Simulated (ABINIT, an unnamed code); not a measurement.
# A GW chain in ABINIT: K2LiAlH6 (Fm-3m), part 3 of 3

Wanted: ground state, empty states, screening and self-energy for K2LiAlH6 (Fm-3m).

ABINIT 10.8.3.22 (patched build); LDA and many-body steps on it, plane waves. Known limits of the many-body steps: not at the basis limit; coarse k mesh.

So far. Step 4 (Empty states on the mesh, 2×2×2 mesh, 78 bands): On this mesh the gap is 2.154 eV. Step 5 (Screening, 2×2×2 mesh, 72 bands, screening to 98 eV): Local fields lower ε∞ by 12 %. On a Γ-centred mesh this coarse the value itself is usually too large, while a short band sum pulls it down.

## 6. Self-energy, 2×2×2 mesh, 72 bands, screening to 98 eV

The self-energy is evaluated for the states that the input lists, and the levels follow from it, in one-shot runs by the linearised quasiparticle equation.

This step: G0W0 on LDA, plane waves, norm-conserving pseudopotentials.

Contents of run.abi:

```
acell 3*1.0 Angstrom
rprim 
  -0.000000000000 3.880349530400 3.880349530400
  3.880349530400 0.000000000000 3.880349530400
  3.880349530400 3.880349530400 0.000000000000
ntypat 4
znucl 19 3 13 1
natom 10
typat 1 1 2 3 4 4 4 4 4 4
xred 
  0.750000000000 0.750000000000 0.750000000000
  0.250000000000 0.250000000000 0.250000000000
  0.500000000000 0.500000000000 0.500000000000
  0.000000000000 -0.000000000000 -0.000000000000
  0.772107360000 0.227892640000 0.227892640000
  0.772107360000 0.227892640000 0.772107360000
  0.227892640000 0.772107360000 0.772107360000
  0.227892640000 0.772107360000 0.227892640000
  0.227892640000 0.227892640000 0.772107360000
  0.772107360000 0.772107360000 0.227892640000
pp_dirpath "pseudos"
pseudos "K.upf, Li.upf, Al.upf, H.upf"
ecut 33
ngkpt 2 2 2
nshiftk 1
shiftk 0 0 0
kptopt 1
chksymbreak 0
istwfk *1
occopt 1
irdwfk 1
optdriver 4
nband 72
gwcalctyp 0
ecutsigx 33
symsigma 1
nkptgw 2
kptgw 
  0.5000000000 0.5000000000 0.0000000000
  0.0000000000 0.0000000000 0.0000000000
bdgw 
  14 18
  14 19
ecuteps 3.6
irdscr 1
ppmodel 1
indata_prefix "in"
outdata_prefix "out"
tmpdata_prefix "tmp"
```

Command:

```
> abinit run.abi > log
```

Numbers of over 12 decimals in the logs are rounded to 6 here.

Output:

```text
.Version 10.8.3.22 of ABINIT. v10.8.2 released Aug 2026.

 Symmetries : space group Fm -3 m (#225); Bravais cF (face-center cubic)
[... echo of the input left out ...]
== DATASET  1 ==================================================================
-   mpi_nproc: 1, omp_nthreads: -1 (-1 if OMP is not activated)

--- !DatasetInfo
iteration_state: {dtset: 1, }
dimensions: {natom: 10, nkpt: 3, mband: 72, nsppol: 1, nspinor: 1, nspden: 1, mpw: 7144, }
cutoff_energies: {ecut:  33.0, pawecutdg:  -1.0, }
electrons: {nelect:   3.00000000E+01, charge:   0.00000000E+00, occopt:   1.00000000E+00, tsmear:   1.00000000E-02, }

 SIGMA: Calculation of the GW corrections

 Based on a program developped by R.W. Godby, V. Olevano, G. Onida, and L. Reining.
 Incorporated in ABINIT by V. Olevano, G.-M. Rignanese, and M. Torrent.
.Using double precision arithmetic ; gwpc =  8

[... cell and pseudopotentials left out ...]
--------------------------------------------------------------------------------

 ==== K-mesh for the wavefunctions ====
 Number of points in the irreducible wedge :     3
[... list of points left out ...]
 Together with 48 symmetry operations and time-reversal symmetry
 yields     8 points in the full Brillouin Zone.

 ==== Q-mesh for screening function ====
 Number of points in the irreducible wedge :     3
[... list of points left out ...]
 Together with 48 symmetry operations and time-reversal symmetry
 yields     8 points in the full Brillouin Zone.

 vcoul_init : cutoff-mode = AUXILIARY_FUNCTION
 q-points for optical limit:   1
     1)      0.000010    0.000020    0.000030
 setmesh: FFT mesh size selected  =    54x   54x   54
          total number of points  =       157464

 Number of electrons calculated from density =   30.0000; Expected =   30.0000
 average of density, n =  0.038044
 r_s =    1.8445
 omega_plasma =   18.8147 [eV]

 === KS Band Gaps ===
  >>>> For spin  1
   Minimum direct gap =   2.7262 [eV], located at k-point      :   0.0000  0.0000  0.0000
   Fundamental gap    =   2.1545 [eV], Top of valence bands at :   0.5000  0.5000  0.0000
                                       Bottom of conduction at :   0.0000  0.0000  0.0000
 SIGMA fundamental parameters:
 PLASMON POLE MODEL  1
 number of plane-waves for SigmaX                 7119
 number of plane-waves for SigmaC and W            259
 number of plane-waves for wavefunctions          7119
 number of bands                                    72
 number of independent spin polarizations            1
 number of spinorial components                      1
 number of k-points in IBZ                           3
 number of q-points in IBZ                           3
 number of symmetry operations                      48
 number of k-points in BZ                            8
 number of q-points in BZ                            8
 number of frequencies for dSigma/dE                 9
 frequency step for dSigma/dE [eV]                0.25
 number of omega for Sigma on real axis              0
 max omega for Sigma on real axis  [eV]           0.00
 zcut for avoiding poles [eV]                     0.10

 EPSILON^-1 parameters (SCR file):
 dimension of the eps^-1 matrix on file            259
 dimension of the eps^-1 matrix used               259
 number of plane-waves for wavefunctions          7119
 number of bands                                    72
 number of q-points in IBZ                           3
 number of frequencies                               2
 number of real frequencies                          1
 number of imag frequencies                          1

 matrix elements of self-energy operator (all in [eV])

 Perturbative Calculation

--- !SelfEnergy_ee
iteration_state: {dtset: 1, }
kpoint     : [   0.500,    0.500,    0.000, ]
spin       : 1
KS_gap     :    3.368
QP_gap     :    5.568
Delta_QP_KS:    2.199
data: !SigmaeeData |
     Band     E0 <VxcDFT>   SigX SigC(E0)      Z dSigC/dE  Sig(E)    E-E0       E
       14  -0.020 -10.407 -13.655   2.261   0.795  -0.258 -11.191  -0.784  -0.804
       15   2.200 -11.328 -14.264   2.122   0.801  -0.248 -11.980  -0.652   1.548
       16   5.569  -8.666  -3.769  -3.048   0.837  -0.195  -7.119   1.547   7.116
       17   6.928  -8.995  -3.828  -3.144   0.829  -0.207  -7.319   1.677   8.605
       18   6.928  -8.995  -3.828  -3.144   0.829  -0.207  -7.319   1.677   8.605

--- !SelfEnergy_ee
iteration_state: {dtset: 1, }
kpoint     : [   0.000,    0.000,    0.000, ]
spin       : 1
KS_gap     :    2.726
QP_gap     :    4.608
Delta_QP_KS:    1.882
data: !SigmaeeData |
     Band     E0 <VxcDFT>   SigX SigC(E0)      Z dSigC/dE  Sig(E)    E-E0       E
       14   1.629 -10.927 -13.778   2.092   0.801  -0.248 -11.535  -0.608   1.020
       15   1.629 -10.927 -13.778   2.092   0.801  -0.248 -11.535  -0.608   1.020
       16   4.355  -8.665  -4.226  -2.901   0.828  -0.208  -7.392   1.273   5.628
       17   7.342  -8.598  -3.679  -3.182   0.826  -0.210  -7.163   1.435   8.777
       18   7.342  -8.598  -3.679  -3.182   0.826  -0.210  -7.163   1.435   8.777
       19   7.342  -8.598  -3.679  -3.182   0.826  -0.210  -7.163   1.435   8.777

== END DATASET(S) ==============================================================
================================================================================

 -outvars: echo values of variables after computation  --------
           etotal      0.0000000000E+00
            nband          72
             nkpt           3
          spgroup         225
 [... the other variables as echoed above ...]

 Calculation completed.
```

Hardware: 1 MPI rank of Arm Neoverse V1, shared host.

This step gave:

| Item | Value |
| --- | --- |
| G0W0 gap on the points computed | 4.08 eV |
| starting gap on the mesh | 2.154 eV |
| k of the valence top | 0.5, 0.5, 0 |
| k of the conduction bottom | 0, 0, 0 |
| Z at the valence top | 0.801 |
| Z at the conduction bottom | 0.828 |
| least direct G0W0 gap on the computed points | 4.608 eV |

The gap on the mesh goes from 2.15 eV to 4.08 eV, a correction of +1.93 eV.

Limits: finite bands, cutoff and mesh; coarse k mesh. v1 is the top filled band, c1 the lowest empty one. The levels before and after the correction (eV, zero at the valence-band top of each column):

|  | conduction bottom | valence top |
| --- | --- | --- |
| Kohn-Sham | 2.15 | 0.00 |
| G0W0 | 4.08 | 0.00 |

|  | level | energy (eV) |
| --- | --- | --- |
| Kohn-Sham | (0.5 0.5 0) v2 | -2.221 |
| Kohn-Sham | (0.5 0.5 0) v1 | 0.000 |
| Kohn-Sham | (0.5 0.5 0) c1 | 3.368 |
| Kohn-Sham | (0.5 0.5 0) c2-c3 | 4.727 |
| Kohn-Sham | Γ v2-v1 | -0.572 |
| Kohn-Sham | Γ c1 | 2.154 |
| Kohn-Sham | Γ c2-c4 | 5.141 |
| G0W0 | (0.5 0.5 0) v2 | -2.352 |
| G0W0 | (0.5 0.5 0) v1 | 0.000 |
| G0W0 | (0.5 0.5 0) c1 | 5.568 |
| G0W0 | (0.5 0.5 0) c2-c3 | 7.057 |
| G0W0 | Γ v2-v1 | -0.528 |
| G0W0 | Γ c1 | 4.080 |
| G0W0 | Γ c2-c4 | 7.229 |

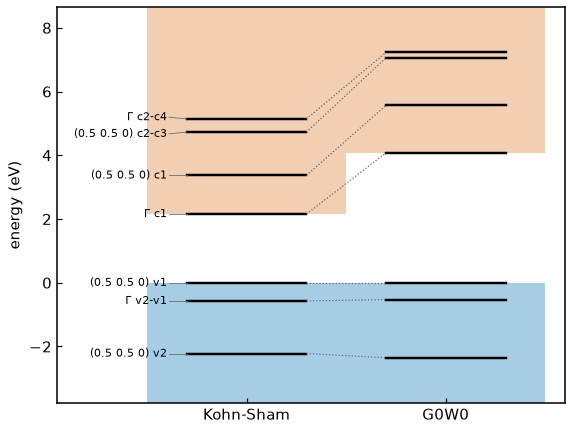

Levels before and after the correction. Shaded: valence and conduction bands.

## 8. Summary of results

| Item | Value |
| --- | --- |
| LDA gap | 2.15 eV, indirect |
| G0W0 gap on the mesh | 4.08 eV |
| GW settings | 2×2×2 mesh, 72 bands, screening to 98 eV, Godby-Needs plasmon pole |
| known limits | not at the basis limit; coarse k mesh |

G0W0 moves the gap on the mesh from 2.15 eV to 4.08 eV (+1.93 eV), with Z of 0.80 and 0.83 at the edges. Local fields lower the RPA ε∞ on this mesh from 4.82 to 4.23; a Γ-centred mesh this coarse tends to raise both, most where the direct gap is narrow, while a short band sum lowers them. Only 2 of the mesh's irreducible points were corrected, so a valley elsewhere could overtake. Bands and cutoff are finite, so the gap is not at the basis limit. The miss can reach some tenths of an eV and take either sign; the mesh is an error of its own. In the G0W0 run levels were corrected at 2 k points alone, so a gap called «on the mesh» is the least over those, and an edge elsewhere would be missed. The 2×2×2 mesh is coarse for this cell, which bears on the long-range parts of exchange and screening.

[Paths, hosts, dates, memory and timing lines, banners, echoed tables and standing remarks are left out of the program output.]

[Logs are printed without paths, hosts, clocks, repeated set-up lines and the standing remarks that a program may print on its own settings, such as how far it seeks lower states.]

[Runs of the session that timed out or met a known fault of the program may be left out.]

[Hosts, paths, dates, database ids (printed as entryN), source tags and the programs' standing remarks are cut or masked in the printed files.]

[G0W0 gaps are taken among the corrected bands and points alone; a level outside them can change the order at an edge.]

[Where the unnamed code stands beside ABINIT at settings called matched, ABINIT's density can come from a denser mesh and the files from another edition; pairs whose starting gaps differed by over 0.03 eV were left out, so agreement reads better than it is.]
